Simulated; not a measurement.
# Field-gradient calculation of BaGePt

BaGePt (P2₁3, 12 atoms in the cell), computed with DFT PBEsol, scalar-relativistic, plane waves, PAW, no spin polarisation.

The structure derives from an entry of the Crystallography Open Database. Figures and captions count atoms from 1; the log counts them from 0 in places.

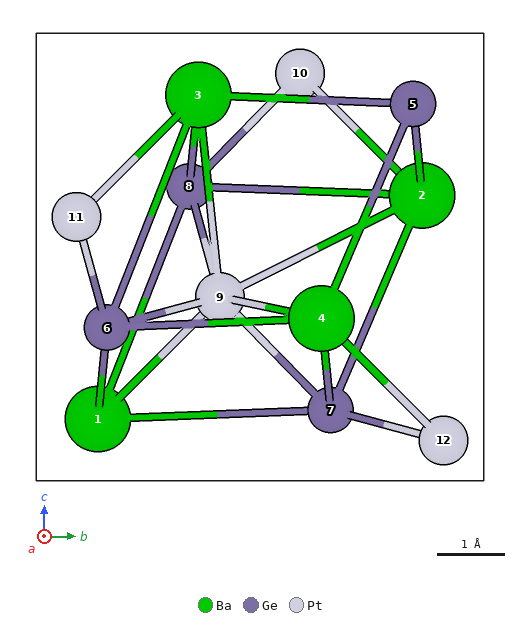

Fig. 1: The structure as given in the input (ball-and-stick view of the cell of the calculation, along the a axis; atoms are numbered from 1 in the order of the input).

Summary:

```tsv
quantity	value
outcome	converged
space group (tolerance 0.01 Å)	P2₁3 (198)
electrons treated	168
free energy	−90010.8007 eV
Fermi energy	12.013 eV
gap on the k-point mesh	none (metallic)
pressure	0.00 GPa
field gradient V_zz (10²¹ V/m²)	Ba −3.62, Ba −3.62, Ba −3.62, Ba −3.62, Ge 10.49, Ge 10.49, Ge 10.49, Ge 10.49 (the first 8 of 12 sites)
largest force (length of the vector)	0.001 eV/Å
hardware	4 threads of Intel Xeon (Granite Rapids), 192 GiB of memory available, shared host
wall time	8.9 s (CPU time 33 s)
peak memory	1.3 GiB
```

Remarks:

Results for this metal are sensitive to the k-point mesh. Warnings of the run: the field gradients leave out spin–orbit coupling. Spin–orbit coupling is left out, which matters for Pt.

The input:
```yaml
crystal:
  lattice:
    - [6.7338239679, 0.0, 0.0]
    - [0.0, 6.7338239679, 0.0]
    - [0.0, 0.0, 6.7338239679]
  atoms:
    - { symbol: Ba, position: [0.137545946, 0.137545946, 0.137545946] }
    - { symbol: Ba, position: [0.362454054, 0.862454054, 0.637545946] }
    - { symbol: Ba, position: [0.637545946, 0.362454054, 0.862454054] }
    - { symbol: Ba, position: [0.862454054, 0.637545946, 0.362454054] }
    - { symbol: Ge, position: [0.842239584, 0.842239584, 0.842239584] }
    - { symbol: Ge, position: [0.657760416, 0.157760416, 0.342239584] }
    - { symbol: Ge, position: [0.342239584, 0.657760416, 0.157760416] }
    - { symbol: Ge, position: [0.157760416, 0.342239584, 0.657760416] }
    - { symbol: Pt, position: [0.41040267, 0.41040267, 0.41040267] }
    - { symbol: Pt, position: [0.08959733, 0.58959733, 0.91040267] }
    - { symbol: Pt, position: [0.91040267, 0.08959733, 0.58959733] }
    - { symbol: Pt, position: [0.58959733, 0.91040267, 0.08959733] }
basis:
  ecutwfc: 420
kpoints:
  mp_grid: { grid: [6, 6, 6] }
hamiltonian:
  xc: pbesol
scf:
  occupations: { method: fermi_dirac, width: 0.15 }
output:
  forces: true
  stress: true
  eigenvalues: true
  efg: {}
checkpoint:
  read: start.run
  write: ck
  compress: false
  write_wavefunctions: false
  write_every: 100000
```

Command:
```bash
dft run input.yaml --threads 4 --pin off --max-ram 10240MiB --backend cpu --events-out ev --progress --plain --runs-dir out
```

The program's output:
```
band count auto-derived: 103 (N_el = 168.0; filled up to band 84; 101 by the electrons, moments and atoms)
Ba, Pt: output.efg is read without spin–orbit coupling, which moves field gradients at and beside such atoms by some per cent and up to a factor of two; PAW files take it under magnetization.noncollinear and magnetization.spin_orbit
Engine: dft, x86_64-unknown-linux-gnu
Pseudopotentials: kind: paw
Pseudopotential: Ba, paw, valence charge 10, recommended cutoff 420 eV (normal), Ba.paw
Pseudopotential: Ge, paw, valence charge 14, recommended cutoff 420 eV (normal), Ge.paw
Pseudopotential: Pt, paw, valence charge 18, recommended cutoff 420 eV (normal), Pt.paw
Functional definition: PBEsol
  exchange = pbesol_x
  correlation = pbesol_c
Crystal: 12 atoms, lattice volume = 305.341 Å³
Basis set: ecut = 420 eV, 6031 PW (Γ), exchange–correlation on 96×96×96 points (8 copies of the dense FFT grid, shifted against one another)
Bands: 103, of which v1, the nominal top of the filled ones, is band 84 counted from 1 (83 counted from 0)
Symmetry: 12 space group operations
Space group: P213 (ITA 198), of the structure as read, at distance tolerance 6.7e-5 Å
k-points: 24 of 216 (time reversal used)
Non-local potential: Ba, projectors of the file, l = 0: 3, l = 1: 2, l = 2: 2, l = 3: 2
Non-local potential: Ge, projectors of the file, l = 0: 2, l = 1: 2, l = 2: 3, l = 3: 1
Non-local potential: Pt, projectors of the file, l = 0: 3, l = 1: 2, l = 2: 2, l = 3: 1
PAW form: soft (Blöchl's): semilocal exchange-correlation on the pseudo side does not see the compensation charge
PAW frozen core: Ba, regenerated for the run's functional, and the local potential with it (the file was generated under x = pbe(κ = 0.804, μ = 0.2195149727645171), c = pbe(β = 0.06672455060314922))
PAW frozen core: Ge, regenerated for the run's functional, and the local potential with it (the file was generated under x = pbe(κ = 0.804, μ = 0.2195149727645171), c = pbe(β = 0.06672455060314922))
PAW frozen core: Pt, regenerated for the run's functional, and the local potential with it (the file was generated under x = pbe(κ = 0.804, μ = 0.2195149727645171), c = pbe(β = 0.06672455060314922))
PAW one-centre angular grid: Ba, 194 points (default); XC on 64 Gauss nodes
PAW one-centre angular grid: Ge, 590 points (default); XC on 64 Gauss nodes
PAW one-centre angular grid: Pt, 590 points (default); XC on 64 Gauss nodes
Initial density: read from a saved state, or passed on in memory by an earlier SCF of this step, an earlier step, the calling program or the single point that the run made first
Initial wavefunctions: pseudopotential atomic-orbital guess
Functional: x = pbesol(κ = 0.804, μ = 0.12345679012345678), c = pbesol(β = 0.046)
iter 1 solved again at ethr=1.93e-6 eV; its pass at ethr=3.10e-3 eV (dr2=3.25e-3 eV) is discarded
SCF iter   1: F=—  HF=-90010.800832 eV  |F-HF|=—  |Δ(HF+E_count)|=         —  Δρ=1.77e-6  dr2=1.49e-8  ethr=1.93e-6  ⟨swp⟩=4.0  Hψ=16176  notcnv=0
eigensolver tolerance schedule: the retry pair's looser diagonalisation over-reported the residual by 218020.64 of it (diagonalisation noise at an unbounded share of the residual, at the tolerance the schedule requests for it); recorded, not acted on — ethr = c·dr2/N_el stays at c = 1.0e-1
preconditioner: auto → Kerker (q_TF=auto, 2.470 Å⁻¹)  [metal: Δε(μ)=0.035 eV  Ē_g=9.031 eV  σ=0.150 eV  W_gap=0.06  n_scr=80 (ndim 8)  ℏωp=19.9 eV  f_vac=0.000  D(μ)=3.20/eV (n_scr^D=18)]
SCF iter   2: F=—  HF=-90010.800702 eV  |F-HF|=—  |Δ(HF+E_count)|=   1.29e-4  Δρ=1.22e-6  dr2=6.68e-9  ethr=8.87e-12  ⟨swp⟩=12.5  Hψ=14232  notcnv=0
SCF iter   3: F=-90010.800702 eV  HF=-90010.800702 eV  |F-HF|=1.62e-9  |Δ(HF+E_count)|=  9.75e-10  Δρ=6.69e-7  dr2=1.92e-9  ethr=3.97e-12  ⟨swp⟩=2.0  Hψ=6263  notcnv=0
SCF 1 converged in 3 iterations: F = -90010.800702 eV  dr2 = 1.92e-9
  greatest PAW one-centre occupation: 1.000 electrons in one spin orbital (limit 2), on the Pt atom at site 11 (counted from 0), in its partial waves of l = 0
SCF converged after 3 iterations
Free energy (F): -90010.800702 eV
Harris-Foulkes:  -90010.800702 eV  (|F-HF|=1.62e-9)
Internal energy: -90010.543405 eV  (E = F + TS)
E sigma→0 (E₀):  -90010.672053 eV
Entropy (-TS):   -0.257298 eV (-21.441 meV/atom)
Fermi energy:    12.012861 eV
--- Per-component energies (eV) ---
  E_band       = -1769.683980
  E_kinetic    = 3685.162876
  E_local      = -22308.468920  (includes V_loc(G=0)·N_el)
  E_nonlocal   = 2725.027201
  E_hartree    = 9360.085022
  E_xc         = -2015.027178
  E_vxc        = -2019.402773  (∫ρ·V_xc dr)
  E_paw        = -65746.740086  (= ΣΔE_a)
  E_vpaw       = -2572.179956  (= ΣTr[D̂ρ^β])
  E_aug_tail   = 0.001910  (compensation charges beyond the density's cutoff)
  E_ewald      = -15716.009632
  E_core_change = 5.425402  (= ΣΔE_core)
  E_smearing   = -0.257298  (= −TS)
  E_closure    = 0.000000  (closes the sum)
  Σ components = -90010.800702   (vs F -90010.800702, Δ=0.00e0)
--- Forces (eV/Å), atoms counted from 1 ---
  atom   1  Ba     0.00019426     0.00019426     0.00019426
  atom   2  Ba    -0.00019426    -0.00019426     0.00019426
  atom   3  Ba     0.00019426    -0.00019426    -0.00019426
  atom   4  Ba    -0.00019426     0.00019426    -0.00019426
  atom   5  Ge    -0.00080702    -0.00080702    -0.00080702
  atom   6  Ge     0.00080702     0.00080702    -0.00080702
  atom   7  Ge    -0.00080702     0.00080702     0.00080702
  atom   8  Ge     0.00080702    -0.00080702     0.00080702
  atom   9  Pt    -0.00047901    -0.00047901    -0.00047901
  atom  10  Pt     0.00047901     0.00047901    -0.00047901
  atom  11  Pt    -0.00047901     0.00047901     0.00047901
  atom  12  Pt     0.00047901    -0.00047901     0.00047901
  max |Σ_I F_I| component: 6.13e-17 eV/Å
--- Stress (GPa, compression-positive) ---
        0.003049      -0.000000       0.000000
       -0.000000       0.003049       0.000000
        0.000000       0.000000       0.003049
  P = ⅓ Tr σ = 0.0030 GPa (0.030 kbar)
--- PAW observables at the nuclei: V_zz in 10²¹ V/m², potentials from the cell's mean, atoms counted from 1 ---
  atom   1  Ba V_zz =    -3.617669   η = 0.0000   by run symmetry: allowed
            electrostatic potential = -9627.403734 V   contact ρ = none
  atom   2  Ba V_zz =    -3.617669   η = 0.0000   by run symmetry: allowed
            electrostatic potential = -9627.403734 V   contact ρ = none
  atom   3  Ba V_zz =    -3.617669   η = 0.0000   by run symmetry: allowed
            electrostatic potential = -9627.403734 V   contact ρ = none
  atom   4  Ba V_zz =    -3.617669   η = 0.0000   by run symmetry: allowed
            electrostatic potential = -9627.403734 V   contact ρ = none
  atom   5  Ge V_zz =   +10.493697   η = 0.0000   by run symmetry: allowed
            electrostatic potential = -4327.114213 V   contact ρ = none
  atom   6  Ge V_zz =   +10.493697   η = 0.0000   by run symmetry: allowed
            electrostatic potential = -4327.114213 V   contact ρ = none
  atom   7  Ge V_zz =   +10.493697   η = 0.0000   by run symmetry: allowed
            electrostatic potential = -4327.114213 V   contact ρ = none
  atom   8  Ge V_zz =   +10.493697   η = 0.0000   by run symmetry: allowed
            electrostatic potential = -4327.114213 V   contact ρ = none
  atom   9  Pt V_zz =   +28.211917   η = 0.0000   by run symmetry: allowed
            electrostatic potential = -16115.558284 V   contact ρ = none
  atom  10  Pt V_zz =   +28.211917   η = 0.0000   by run symmetry: allowed
            electrostatic potential = -16115.558284 V   contact ρ = none
  atom  11  Pt V_zz =   +28.211917   η = 0.0000   by run symmetry: allowed
            electrostatic potential = -16115.558284 V   contact ρ = none
  atom  12  Pt V_zz =   +28.211917   η = 0.0000   by run symmetry: allowed
            electrostatic potential = -16115.558284 V   contact ρ = none
--- Band table (eV; the first three rows and the last of 24) ---
  k-point 0: bands = ["-86.3887", "-86.3887", "-86.3887", "-86.3887", "-40.6813", "-40.6813", "-40.6813", "-40.6801", "-40.6801", "-40.6799", "-40.6799", "-40.6799", "-40.4089", "-40.4089", "-40.4089", "-40.4083", "-15.7313", "-15.6511", "-15.6511", "-15.6511", "-12.1545", "-12.1518", "-12.1518", "-12.1518", "-12.1186", "-12.1186", "-12.1186", "-12.1174", "-12.1174", "-12.1163", "-12.1163", "-12.1163", "-12.0882", "-12.0882", "-12.0882", "-12.0846", "-12.0846", "-12.0811", "-12.0811", "-12.0811", "-1.2477", "-1.2477", "-1.2477", "-1.1796", "-1.1796", "-1.1796", "-0.9246", "-0.9246", "-0.7902", "-0.7902", "-0.7902", "-0.7559", "2.0676", "3.3656", "3.3656", "3.3656", "7.0616", "7.0616", "7.0616", "7.6871", "7.6871", "7.6871", "8.1839", "8.1839", "8.6808", "8.6808", "8.6808", "8.9161", "8.9161", "8.9161", "8.9210", "8.9210", "8.9352", "9.1859", "9.1859", "9.1859", "9.9400", "9.9400", "9.9400", "10.9096", "11.0381", "11.0381", "11.0381", "11.7337", "11.7337", "12.9911", "12.9911", "12.9911", "13.5078", "13.5078", "13.5078", "14.1831", "15.0465", "15.0465", "15.0465", "15.9970", "16.2659", "16.2659", "16.4396", "16.4396", "16.4396", "16.9872", "17.2832"]
  k-point 1: bands = ["-86.3887", "-86.3887", "-86.3887", "-86.3887", "-40.6815", "-40.6813", "-40.6810", "-40.6801", "-40.6801", "-40.6799", "-40.6799", "-40.6798", "-40.4090", "-40.4090", "-40.4088", "-40.4083", "-15.7271", "-15.6636", "-15.6498", "-15.6439", "-12.1544", "-12.1523", "-12.1518", "-12.1515", "-12.1187", "-12.1186", "-12.1183", "-12.1176", "-12.1174", "-12.1168", "-12.1162", "-12.1160", "-12.0891", "-12.0885", "-12.0869", "-12.0844", "-12.0842", "-12.0814", "-12.0813", "-12.0811", "-1.3033", "-1.2668", "-1.2556", "-1.1865", "-1.1761", "-1.0841", "-0.9372", "-0.9054", "-0.8157", "-0.7954", "-0.7903", "-0.7717", "2.1769", "3.2115", "3.3787", "3.4659", "6.9197", "7.0882", "7.2240", "7.5981", "7.6851", "7.7286", "8.1076", "8.1880", "8.5436", "8.6149", "8.7575", "8.8595", "8.9275", "8.9364", "8.9619", "8.9710", "9.0621", "9.1900", "9.2007", "9.2116", "9.6011", "9.8714", "10.3287", "10.7444", "11.0131", "11.1059", "11.2266", "11.5621", "11.7663", "12.8875", "12.9477", "13.1645", "13.4119", "13.4386", "13.5966", "14.2661", "14.9136", "15.0692", "15.2372", "15.9012", "16.0340", "16.2490", "16.2985", "16.5955", "16.6007", "16.8566", "17.1084"]
  k-point 2: bands = ["-86.3887", "-86.3887", "-86.3887", "-86.3887", "-40.6815", "-40.6814", "-40.6807", "-40.6801", "-40.6801", "-40.6800", "-40.6800", "-40.6799", "-40.4090", "-40.4090", "-40.4087", "-40.4084", "-15.7153", "-15.6802", "-15.6468", "-15.6418", "-12.1540", "-12.1528", "-12.1516", "-12.1514", "-12.1186", "-12.1185", "-12.1181", "-12.1180", "-12.1174", "-12.1173", "-12.1160", "-12.1159", "-12.0895", "-12.0891", "-12.0855", "-12.0841", "-12.0833", "-12.0821", "-12.0820", "-12.0816", "-1.3335", "-1.3067", "-1.2841", "-1.2114", "-1.1086", "-0.9907", "-0.9870", "-0.8684", "-0.8363", "-0.8128", "-0.8055", "-0.7995", "2.4435", "3.0087", "3.4168", "3.4975", "6.8919", "7.0879", "7.3122", "7.4546", "7.7449", "7.8229", "7.9415", "8.1393", "8.4608", "8.5749", "8.7578", "8.7635", "8.9348", "8.9612", "9.0202", "9.0573", "9.1938", "9.2187", "9.2478", "9.2668", "9.3868", "9.7479", "10.5297", "10.7300", "10.8981", "11.1404", "11.2992", "11.3955", "11.9858", "12.8832", "12.9196", "13.2205", "13.2948", "13.3304", "13.8484", "14.5426", "14.7976", "15.0647", "15.0844", "15.4305", "15.7846", "16.1619", "16.5036", "16.5920", "16.6620", "16.8563", "16.8958"]
  k-point 23: bands = ["-86.3887", "-86.3887", "-86.3887", "-86.3887", "-40.6811", "-40.6811", "-40.6811", "-40.6811", "-40.6798", "-40.6798", "-40.6798", "-40.6798", "-40.4088", "-40.4088", "-40.4088", "-40.4088", "-15.6708", "-15.6708", "-15.6708", "-15.6708", "-12.1523", "-12.1523", "-12.1523", "-12.1523", "-12.1190", "-12.1190", "-12.1190", "-12.1190", "-12.1162", "-12.1162", "-12.1162", "-12.1162", "-12.0871", "-12.0871", "-12.0871", "-12.0871", "-12.0823", "-12.0823", "-12.0823", "-12.0823", "-1.4033", "-1.4033", "-1.4033", "-1.4033", "-0.9206", "-0.9206", "-0.9206", "-0.9206", "-0.7961", "-0.7961", "-0.7961", "-0.7961", "3.2075", "3.2075", "3.2075", "3.2075", "7.6046", "7.6046", "7.6046", "7.6046", "7.6809", "7.6809", "7.6809", "7.6809", "8.4784", "8.4784", "8.4784", "8.4784", "8.8535", "8.8535", "8.8535", "8.8535", "9.1204", "9.1204", "9.1204", "9.1204", "9.4596", "9.4596", "9.4596", "9.4596", "12.4309", "12.4309", "12.4309", "12.4309", "12.4420", "12.4420", "12.4420", "12.4420", "13.7092", "13.7092", "13.7092", "13.7092", "14.9819", "14.9819", "14.9819", "14.9819", "15.6831", "15.6831", "15.6831", "15.6831", "16.4828", "16.4828", "16.4828"]
```

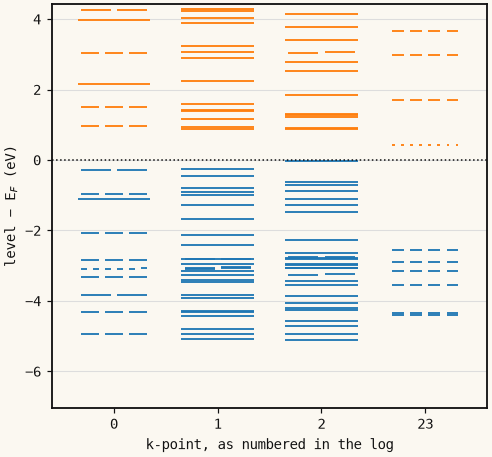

Fig. 2: Kohn–Sham levels near the Fermi level (dotted) at the few k-points that the log prints; levels within 0.02 eV of each other stand side by side. The system is metallic on the full mesh.
